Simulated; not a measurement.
# Geometry relaxation, with input and output: NH₃

The run: geometry relaxation of NH₃. Method and program: RKS PBE0-D4/def2-TZVP.

Figures and captions count atoms from 1; the log counts them from 0 in places.

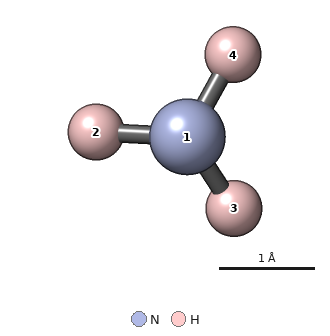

The starting structure (ball-and-stick view, seen at an oblique angle; atoms are numbered from 1 in the order of the input).

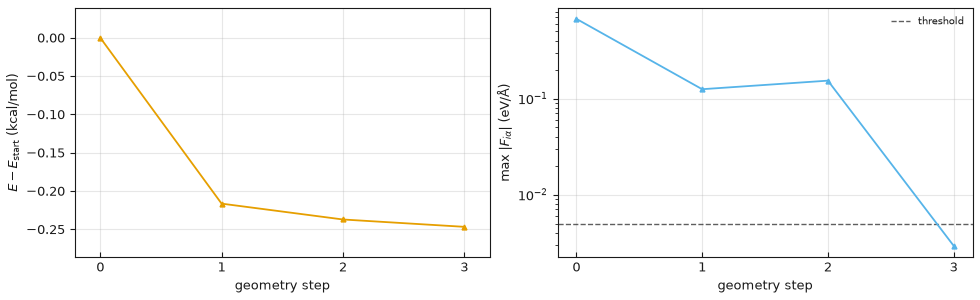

Progress of the relaxation, step by step (the first geometry is step 0 here and step 1 in the log).

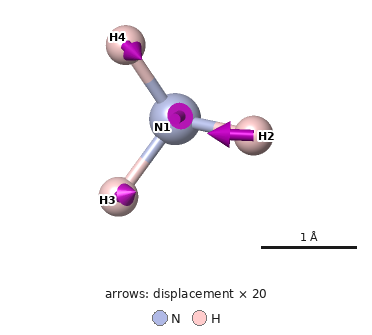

The starting structure with the displacements as pink arrows, magnified 20 times (ball-and-stick view, seen at a tilt). The two geometries are laid on each other by the best rigid fit. The atom that moves furthest after the best rigid fit is H2 (0.025 Å). Largest moves by element: H 0.025 Å, N 0.020 Å. Distances before and after: N1–H2 1.026 → 1.013 Å. Among the angles that change: H2–N1–H3 109.3° → 107.1°. Over 3 geometry steps the energy falls by 0.25 kcal/mol. The largest force component goes from 0.68 to 0.0029 eV/Å. (Atoms are counted from 1 in the order of the input.)

The input and output of the run follow.

### Input
```yaml
crystal:
  periodic: [false, false, false]
  atoms:
    - {symbol: N, position_ang: [1.523073, -0.051073, 0.814421]}
    - {symbol: H, position_ang: [1.463627, -1.026010, 1.128962]}
    - {symbol: H, position_ang: [1.620079, 0.554289, 1.619832]}
    - {symbol: H, position_ang: [2.344255, 0.062357, 0.233574]}
basis:
  gaussian: {orbitals: def2-TZVP}
hamiltonian: {xc: pbe0, dispersion: d4}
relax: {f_tol: 0.005, max_steps: 200}
```

Command:
```bash
dft run in.yaml --threads 8 --pin off --events-out ev --progress --plain --max-ram 19148MiB
```

### Output
```
Functional definition: PBE0
  name "PBE0"
  cite "Adamo & Barone, J. Chem. Phys. 110, 6158 (1999) doi:10.1063/1.478522"
  cite "Perdew, Burke & Ernzerhof, Phys. Rev. Lett. 77, 3865 (1996) doi:10.1103/PhysRevLett.77.3865"
  parent pbe
  parameter a = 0.25
  parameter kappa = 0.804
  parameter beta = 0.06672455060314922
  exchange = (1 - a)*pbe_x(kappa = kappa, mu = beta*pi^2/3) + a*exact_x
  correlation = pbe_c(beta = beta)
287 factors; their error is unknown
mean field evaluation 1: about -1532.4497 eV, gradient 5.4e1 eV
mean field evaluation 2: about -1527.9428 eV, gradient 6.8e1 eV
mean field evaluation 4: about -1537.7902 eV, gradient 1.2e-1 eV
mean field evaluation 8: about -1537.7886 eV, gradient 2.2e-1 eV
mean field -1537.78861512 eV, -56.5126892551 hartree, gradient 4.5e-6 eV, S^2 0.000000; 0 other end points of the search recorded, 0 dependent functions left out
the calculation of the forces begins
reference -1537.78863157 eV, -56.5126898597 hartree; 5, 5 occupied and 44, 44 virtual orbitals, 287 factors
relax step   1: F+E_penalty+E_count = -1537.79772554 eV  Δ(F+E_penalty+E_count) = +0.000e0 eV  max|allowed force component| = 6.755e-1 eV/Å  Δτ_max = 0.0000 Å  (22 SCF iters, accepted)
these checks for a lower state are left out or cut short: starts, cluster_reference, orbital_swaps, neighbouring_geometries, increment
287 factors; their error is unknown
mean field evaluation 16: about -1537.7974 eV, gradient 1.1e0 eV
mean field -1537.79801586 eV, -56.5130347259 hartree, gradient 8.7e-6 eV, S^2 0.000000; 0 other end points of the search recorded, 0 dependent functions left out
the calculation of the forces begins
reference -1537.79803222 eV, -56.5130353271 hartree; 5, 5 occupied and 44, 44 virtual orbitals, 287 factors
relax step   2: F+E_penalty+E_count = -1537.80711382 eV  Δ(F+E_penalty+E_count) = -9.388e-3 eV  max|allowed force component| = 1.251e-1 eV/Å  Δτ_max = 0.0169 Å  (26 SCF iters, accepted)
these checks for a lower state are left out or cut short: starts, cluster_reference, orbital_swaps, neighbouring_geometries, increment
287 factors; their error is unknown
mean field -1537.79888524 eV, -56.5130666750 hartree, gradient 8.6e-6 eV, S^2 0.000000; 0 other end points of the search recorded, 0 dependent functions left out
the calculation of the forces begins
reference -1537.79890153 eV, -56.5130672739 hartree; 5, 5 occupied and 44, 44 virtual orbitals, 287 factors
relax step   3: F+E_penalty+E_count = -1537.80801138 eV  Δ(F+E_penalty+E_count) = -8.976e-4 eV  max|allowed force component| = 1.535e-1 eV/Å  Δτ_max = 0.0103 Å  (26 SCF iters, accepted)
these checks for a lower state are left out or cut short: starts, cluster_reference, orbital_swaps, neighbouring_geometries, increment
287 factors; their error is unknown
mean field evaluation 32: about -1537.7993 eV, gradient 2.2e-1 eV
mean field -1537.79931103 eV, -56.5130823224 hartree, gradient 8.6e-6 eV, S^2 0.000000; 0 other end points of the search recorded, 0 dependent functions left out
the calculation of the forces begins
reference -1537.79932731 eV, -56.5130829208 hartree; 5, 5 occupied and 44, 44 virtual orbitals, 287 factors
relax step   4: F+E_penalty+E_count = -1537.80842688 eV  Δ(F+E_penalty+E_count) = -4.155e-4 eV  max|allowed force component| = 2.935e-3 eV/Å  Δτ_max = 0.0037 Å  (26 SCF iters, accepted)
287 factors; their error is unknown
mean field -1537.79931103 eV, -56.5130823224 hartree, gradient 8.6e-6 eV, S^2 0.000000; 1 other end points of the search recorded, 0 dependent functions left out
the calculation of the forces begins
reference -1537.79932731 eV, -56.5130829208 hartree; 5, 5 occupied and 44, 44 virtual orbitals, 287 factors
Total energy: -1537.80844316 eV, -56.5134179222 hartree
Atom 0 at     1.506124    -0.047024     0.804036 Å, force     0.000544    -0.000356     0.000541 eV/Å
Atom 1 at     1.477442    -1.005625     1.129102 Å, force     0.000863     0.002935    -0.000635 eV/Å
Atom 2 at     1.624016     0.540365     1.620408 Å, force     0.000197    -0.001908    -0.001730 eV/Å
Atom 3 at     2.343452     0.051848     0.243244 Å, force    -0.001604    -0.000671     0.001823 eV/Å
Dipole moment:     0.289843    -0.085198     0.181639 e Å
```

### Trajectory as extended XYZ (Å, eV, eV/Å), 4 frames, from step=1 to step=4
```
4
Properties=species:S:1:pos:R:3:forces:R:3 step=1 energy=-1537.79773
N     1.5231   -0.0511    0.8144   -0.1898  -0.4255   0.0488
H     1.4636   -1.0260    1.1290    0.1668   0.6755  -0.1503
H     1.6201    0.5543    1.6198    0.0345  -0.1415   0.0073
H     2.3443    0.0624    0.2336   -0.0115  -0.1086   0.0942
4
Properties=species:S:1:pos:R:3:forces:R:3 step=2 energy=-1537.80711
N     1.5148   -0.0497    0.8095   -0.1251  -0.0612  -0.0451
H     1.4720   -1.0113    1.1282    0.0577   0.1191  -0.0111
H     1.6214    0.5453    1.6200    0.0278  -0.0252   0.0398
H     2.3428    0.0553    0.2390    0.0396  -0.0326   0.0165
4
Properties=species:S:1:pos:R:3:forces:R:3 step=3 energy=-1537.80801
N     1.5064   -0.0470    0.8042    0.0372  -0.0806   0.0479
H     1.4761   -1.0091    1.1296    0.0203   0.1535  -0.0436
H     1.6242    0.5424    1.6209   -0.0065  -0.0518  -0.0449
H     2.3444    0.0533    0.2422   -0.0510  -0.0211   0.0405
4
Properties=species:S:1:pos:R:3:forces:R:3 step=4 energy=-1537.80843
N     1.5061   -0.0470    0.8040    0.0005  -0.0004   0.0005
H     1.4774   -1.0056    1.1291    0.0009   0.0029  -0.0006
H     1.6240    0.5404    1.6204    0.0002  -0.0019  -0.0017
H     2.3435    0.0518    0.2432   -0.0016  -0.0007   0.0018
```

### Summary

```json
{"quantity": "outcome", "value": "converged"}
{"quantity": "total energy", "value": "−1537.8084 eV"}
{"quantity": "mean-field energy", "value": "−1537.7993 eV"}
{"quantity": "dispersion energy", "value": "−0.0091 eV"}
{"quantity": "SCF solution under orbital rotations", "value": "stable"}
{"quantity": "largest force (length of the vector) at the end", "value": "0.003 eV/Å"}
{"quantity": "dipole moment", "value": "1.69 D"}
{"quantity": "hardware", "value": "8 threads of Intel Xeon @ 2.50GHz, 31 GiB of memory available, shared host"}
{"quantity": "wall time", "value": "0.75 s (CPU time 3.6 s)"}
{"quantity": "peak memory", "value": "0.52 GiB"}
```
